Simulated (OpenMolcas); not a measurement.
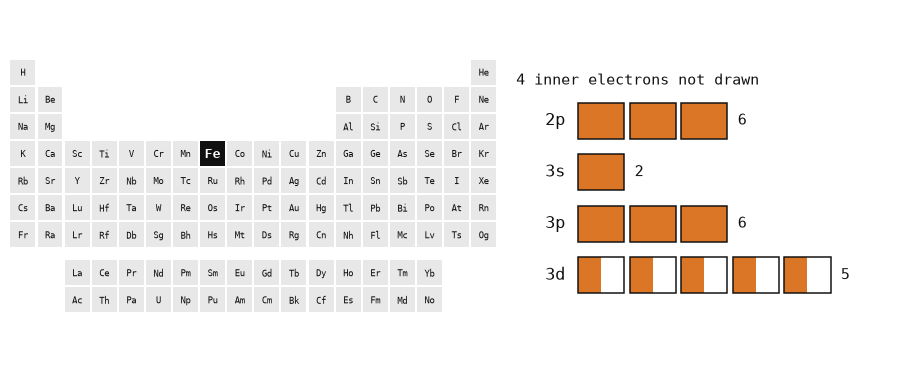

Left, the place of iron in the periodic table; right, the outer shells of the leading configuration of the lowest level: a box for each of the 2l + 1 orbitals, shaded by the share of the shell that is filled, with the electron count at the right.

# Multiconfigurational calculation: Fe³⁺ (part 1 of 2)

- system: Fe³⁺, among 6 point charges of −2.2 e at 1.78 Å, tetragonal octahedron (D4h), axial distortion 0.96, whose field is part of the energies.
- method: state-averaged CASSCF, active space 5 electrons in the shell 3d, basis ANO-RCC-VDZP, DKH2 scalar Hamiltonian, spin-orbit coupling by RASSI with atomic mean-field integrals (OpenMolcas)

## Input file
```
&GATEWAY
Coord
1

Fe 0.0 0.0 0.0
Basis=ANO-RCC-VDZP
Group=XYZ
NoMove
AngMom=0.0 0.0 0.0
AMFI
XField
3 Angstrom 0
1.780000 0.000000 0.000000 -2.200000
0.000000 1.780000 0.000000 -2.200000
0.000000 0.000000 1.708800 -2.200000
&SEWARD
&RASSCF
FileOrb=start.orb
Symmetry=1
Spin=6
nActEl=5 0 0
Inactive=3 6
Ras2=5 0
CIRoot=1 1 1
SDav=1
CIMx=300
Iter=120 100
PrWF=0.3
OrbListing=Nothing
MaxOrb=0
SupSym
1
10 4 5 6 7 8 11 12 13 14 15
0
>>> COPY $Project.JobIph JOB001
&RASSCF
FileOrb=start.orb
Symmetry=1
Spin=4
nActEl=5 0 0
Inactive=3 6
Ras2=5 0
CIRoot=24 24 1
SDav=24
CIMx=300
Iter=120 100
PrWF=0.3
OrbListing=Nothing
MaxOrb=0
SupSym
1
10 4 5 6 7 8 11 12 13 14 15
0
>>> COPY $Project.JobIph JOB002
&RASSCF
FileOrb=start.orb
Symmetry=1
Spin=2
nActEl=5 0 0
Inactive=3 6
Ras2=5 0
CIRoot=75 75 1
SDav=75
CIMx=300
Iter=120 100
PrWF=0.3
OrbListing=Nothing
MaxOrb=0
SupSym
1
10 4 5 6 7 8 11 12 13 14 15
0
>>> COPY $Project.JobIph JOB003
&RASSI
NrOfJobIphs=3 1 24 75
1
1 2 3 4 5 6 7 8 9 10 11 12 13 14 15 16 17 18 19 20 21 22 23 24
1 2 3 4 5 6 7 8 9 10 11 12 13 14 15 16 17 18 19 20 21 22 23 24 25 26 27
28 29 30 31 32 33 34 35 36 37 38 39 40 41 42 43 44 45 46 47 48 49 50 51
52 53 54 55 56 57 58 59 60 61 62 63 64 65 66 67 68 69 70 71 72 73 74 75
IphNames
JOB001
JOB002
JOB003
EJob
SpinOrbit
DIPRint=1.0
SOCoupling=1000.0
Subsets=2
Property=9
'ANGMOM' 1 'ANGMOM' 2 'ANGMOM' 3 'MLTPL  1' 1 'MLTPL  1' 2 'MLTPL  1' 3
'AMFI' 1 'AMFI' 2 'AMFI' 3
SOProperty=3
'ANGMOM' 1 'ANGMOM' 2 'ANGMOM' 3
```

The file start.orb holds starting orbitals from an earlier step. A driver script formed the levels outside the program, from RASSI's spin-orbit matrix and the active-space energies, averaged over the components of each term or state.

Launched with:
```bash
OMP_NUM_THREADS=1 MOLCAS_MEM=1689 MOLCAS_PROJECT=a pymolcas a.inp > a.log  # once for each step of the input, in one work folder
```

## Log (extracts)
```
--- SEWARD ---
Basis set label: FE.ANO-RCC...5S4P2D1F.

      Electronic valence basis set:
      ------------------
      Associated Effective Charge  26.000000 au
      Associated Actual Charge     26.000000 au
      Nuclear Model: Point charge

      Shell  nPrim  nBasis  Cartesian Spherical Contaminant
         s      21       5        X
         p      15       4        X
         d      10       2                 X
         f       6       1                 X
                  Relativistic Douglas-Kroll-Hess integrals:
                    - DKH order of Hamiltonian: 2
                    - DKH order of Properties : 0
                  Atomic mean-field integrals
--- RASSCF ---
Wave function specifications:
      -----------------------------

      Number of closed shell electrons          18
      Number of electrons in active shells       5
      Max number of holes in RAS1 space          0
      Max nr of electrons in RAS3 space          0
      Number of inactive orbitals                9
      Number of active orbitals                  5
      Number of secondary orbitals              20
      Spin quantum number                      2.5
      State symmetry                             1
Orbital specifications:
      -----------------------

      Symmetry species                           1   2
                                                ag  au
      Frozen orbitals                            0   0
      Inactive orbitals                          3   6
      Active orbitals                            5   0
      RAS1 orbitals                              0   0
      RAS2 orbitals                              5   0
      RAS3 orbitals                              0   0
      Secondary orbitals                         7  13
      Deleted orbitals                           0   0
      Number of basis functions                 15  19
      Number of CSFs                             1
      Number of root(s) required                 1
      Iter CI   SX   CI       RASSCF       Energy    max ROT     max BLB   max BLB  Level Ln srch  Step   QN
          iter iter root      energy       change     param      element    value   shift minimum  type update
 Nr of preliminary CI iterations:   1
      Total energies have been shifted. Add                -1000.00 au
        1   1    6    1  -281.15901663    0.00E+00  -2.07E-01*   6  13 1  3.94E-01*  0.00   0.00    SX    NO
        2   1    6    1  -281.38265002   -2.24E-01*  9.14E-02    5  11 2  2.82E-01*  0.00   0.00    SX    NO
        3   1    6    1  -281.40317208   -2.05E-02* -6.89E-02    6  12 2 -1.32E-01*  0.00   0.00    SX    NO
        4   1    6    1  -281.41427377   -1.11E-02*  4.68E-02    5  11 2  1.02E-01*  0.00   0.00    SX    NO
        5   1    6    1  -281.41795427   -3.68E-03* -1.85E-02    5  11 2 -7.05E-02*  0.00   0.57    LS   YES
        6   1    5    1  -281.42283706   -4.88E-03* -2.46E-03    7  14 1  4.02E-03*  0.00   1.09    QN   YES
        7   1    4    1  -281.42287680   -3.97E-05*  5.78E-05    4  10 2  6.60E-04*  0.00   1.00    QN   YES
        8   1    4    1  -281.42287699   -1.86E-07* -7.69E-06    5  11 2  7.30E-05   0.00   1.13    QN   YES
        9   1    2    1  -281.42287699   -2.61E-09  -9.07E-08    6  12 2 -5.77E-07   0.00   1.00    QN   YES
      Convergence after  9 iterations
       10   1    2    1  -281.42287699   -6.82E-13  -9.07E-08    6  12 2 -1.00E-07   0.00   1.00    QN   YES
      Natural orbitals and occupation numbers for root  1
      sym 1:   1.000000   1.000000   1.000000   1.000000   1.000000
::    RASSCF root number  1 Total energy:  -1281.42287699
--- RASSCF ---
Wave function specifications:
      -----------------------------

      Number of closed shell electrons          18
      Number of electrons in active shells       5
      Max number of holes in RAS1 space          0
      Max nr of electrons in RAS3 space          0
      Number of inactive orbitals                9
      Number of active orbitals                  5
      Number of secondary orbitals              20
      Spin quantum number                      1.5
      State symmetry                             1
Orbital specifications:
      -----------------------

      Symmetry species                           1   2
                                                ag  au
      Frozen orbitals                            0   0
      Inactive orbitals                          3   6
      Active orbitals                            5   0
      RAS1 orbitals                              0   0
      RAS2 orbitals                              5   0
      RAS3 orbitals                              0   0
      Secondary orbitals                         7  13
      Deleted orbitals                           0   0
      Number of basis functions                 15  19
      Number of CSFs                            24
      Number of root(s) required                24
      Iter CI   SX   CI       RASSCF       Energy    max ROT     max BLB   max BLB  Level Ln srch  Step   QN
          iter iter root      energy       change     param      element    value   shift minimum  type update
 Nr of preliminary CI iterations:   1
      Total energies have been shifted. Add                -1000.00 au
        1   1    3    0  -281.20715808    0.00E+00   2.10E-02    8  15 1 -2.39E-02*  0.00   0.00    SX    NO
        2   1    6    0  -281.20821923   -1.06E-03* -1.14E-02    4  11 2 -2.86E-02*  0.00   0.00    SX    NO
        3   1    5    0  -281.20849024   -2.71E-04*  9.02E-03    4  11 2  1.75E-02*  0.00   0.00    SX    NO
        4   1    5    0  -281.20862366   -1.33E-04* -6.59E-03    4  11 2 -1.34E-02*  0.00   0.00    SX    NO
        5   1    5    0  -281.20869969   -7.60E-05*  2.76E-03    4  11 2  9.83E-03*  0.00   0.58    LS   YES
        6   1    4    0  -281.20878870   -8.90E-05*  2.93E-05    6  12 2  1.22E-04*  0.00   1.01    QN   YES
        7   1    3    0  -281.20878871   -1.18E-08*  2.18E-07    6  12 2  1.25E-06   0.00   1.00    QN   YES
        8   1    2    0  -281.20878871   -1.59E-12  -1.51E-08    6  12 2  8.49E-08   0.00   1.02    QN   YES
      Convergence after  8 iterations
        9   1    2    0  -281.20878871   -4.55E-13  -1.51E-08    3  10 1  1.02E-08   0.00   1.02    QN   YES
      Natural orbitals and occupation numbers for root  1
      sym 1:   0.866362   1.016181   0.234675   1.132018   1.750764
      Natural orbitals and occupation numbers for root  2
      sym 1:   0.866362   1.750764   0.234675   1.016181   1.132018
      Natural orbitals and occupation numbers for root  3
      sym 1:   1.862445   1.000000   1.000000   0.137555   1.000000
::    RASSCF root number  1 Total energy:  -1281.27375397
::    RASSCF root number  2 Total energy:  -1281.27375397
::    RASSCF root number  3 Total energy:  -1281.27182193
::    RASSCF root number  4 Total energy:  -1281.26153116
::    RASSCF root number  5 Total energy:  -1281.25778383
::    RASSCF root number  6 Total energy:  -1281.25778383
::    RASSCF root number  7 Total energy:  -1281.25446536
::    RASSCF root number  8 Total energy:  -1281.25423891
::    RASSCF root number  9 Total energy:  -1281.25306962
::    RASSCF root number 10 Total energy:  -1281.22378051
::    RASSCF root number 11 Total energy:  -1281.22029292
::    RASSCF root number 12 Total energy:  -1281.22029292
::    RASSCF root number 13 Total energy:  -1281.21237881
::    RASSCF root number 14 Total energy:  -1281.21146709
::    RASSCF root number 15 Total energy:  -1281.21114815
::    RASSCF root number 16 Total energy:  -1281.20802197
::    RASSCF root number 17 Total energy:  -1281.20802197
::    RASSCF root number 18 Total energy:  -1281.14207171
::    RASSCF root number 19 Total energy:  -1281.14159964
::    RASSCF root number 20 Total energy:  -1281.14159964
::    RASSCF root number 21 Total energy:  -1281.13084075
::    RASSCF root number 22 Total energy:  -1281.13010107
::    RASSCF root number 23 Total energy:  -1281.13010107
::    RASSCF root number 24 Total energy:  -1281.12100818
--- RASSCF ---
Wave function specifications:
      -----------------------------

      Number of closed shell electrons          18
      Number of electrons in active shells       5
      Max number of holes in RAS1 space          0
      Max nr of electrons in RAS3 space          0
      Number of inactive orbitals                9
      Number of active orbitals                  5
      Number of secondary orbitals              20
      Spin quantum number                      0.5
      State symmetry                             1
Orbital specifications:
      -----------------------

      Symmetry species                           1   2
                                                ag  au
      Frozen orbitals                            0   0
      Inactive orbitals                          3   6
      Active orbitals                            5   0
      RAS1 orbitals                              0   0
      RAS2 orbitals                              5   0
      RAS3 orbitals                              0   0
      Secondary orbitals                         7  13
      Deleted orbitals                           0   0
      Number of basis functions                 15  19
      Number of CSFs                            75
      Number of root(s) required                75
      Iter CI   SX   CI       RASSCF       Energy    max ROT     max BLB   max BLB  Level Ln srch  Step   QN
          iter iter root      energy       change     param      element    value   shift minimum  type update
 Nr of preliminary CI iterations:   1
      Total energies have been shifted. Add                -1000.00 au
        1   1    4    0  -281.08131692    0.00E+00   1.07E-02    6  13 1 -1.24E-02*  0.00   0.00    SX    NO
        2   1    5    0  -281.08170292   -3.86E-04*  5.92E-03    5  10 2 -1.73E-02*  0.00   0.00    SX    NO
        3   1    5    0  -281.08179873   -9.58E-05*  4.68E-03    4  11 2  1.06E-02*  0.00   0.00    SX    NO
        4   1    5    0  -281.08184739   -4.87E-05* -3.43E-03    4  11 2 -8.11E-03*  0.00   0.00    SX    NO
        5   1    5    0  -281.08187475   -2.74E-05* -1.45E-03    4  11 2  5.98E-03*  0.00   0.57    LS   YES
        6   1    4    0  -281.08190757   -3.28E-05* -1.09E-05    6  12 2  3.34E-05   0.00   1.01    QN   YES
        7   1    3    0  -281.08190757   -1.70E-09   2.40E-07    5  10 2 -1.31E-06   0.00   1.01    QN   YES
      Convergence after  7 iterations
        8   1    3    0  -281.08190757   -3.18E-12   2.40E-07    5  10 2 -2.34E-07   0.00   1.01    QN   YES
      Natural orbitals and occupation numbers for root  1
      sym 1:   1.781330   1.796129   0.134549   1.063487   0.224506
      Natural orbitals and occupation numbers for root  2
      sym 1:   1.796129   1.781330   0.224506   1.063487   0.134549
      Natural orbitals and occupation numbers for root  3
      sym 1:   1.722760   1.111466   0.132626   1.722760   0.310387
::    RASSCF root number  1 Total energy:  -1281.21214332
::    RASSCF root number  2 Total energy:  -1281.21214332
::    RASSCF root number  3 Total energy:  -1281.20938638
::    RASSCF root number  4 Total energy:  -1281.19910474
::    RASSCF root number  5 Total energy:  -1281.19621298
::    RASSCF root number  6 Total energy:  -1281.19621298
::    RASSCF root number  7 Total energy:  -1281.19503871
::    RASSCF root number  8 Total energy:  -1281.19344265
::    RASSCF root number  9 Total energy:  -1281.19344265
::    RASSCF root number 10 Total energy:  -1281.19207946
::    RASSCF root number 11 Total energy:  -1281.18907247
::    RASSCF root number 12 Total energy:  -1281.18793814
::    RASSCF root number 13 Total energy:  -1281.18184627
::    RASSCF root number 14 Total energy:  -1281.16802985
::    RASSCF root number 15 Total energy:  -1281.16802985
::    RASSCF root number 16 Total energy:  -1281.16567708
::    RASSCF root number 17 Total energy:  -1281.16272166
::    RASSCF root number 18 Total energy:  -1281.16252742
::    RASSCF root number 19 Total energy:  -1281.15648723
::    RASSCF root number 20 Total energy:  -1281.15067739
::    RASSCF root number 21 Total energy:  -1281.15067739
::    RASSCF root number 22 Total energy:  -1281.14403959
::    RASSCF root number 23 Total energy:  -1281.13904152
::    RASSCF root number 24 Total energy:  -1281.13904152
::    RASSCF root number 25 Total energy:  -1281.13418302
::    RASSCF root number 26 Total energy:  -1281.13372027
::    RASSCF root number 27 Total energy:  -1281.13083217
::    RASSCF root number 28 Total energy:  -1281.13011344
::    RASSCF root number 29 Total energy:  -1281.13011344
::    RASSCF root number 30 Total energy:  -1281.12434112
```

(Continued in part 2.) Outcome of the run: converged.

Run time: the OpenMolcas run behind this took 23 s (wall time) on one thread (processor not recorded).
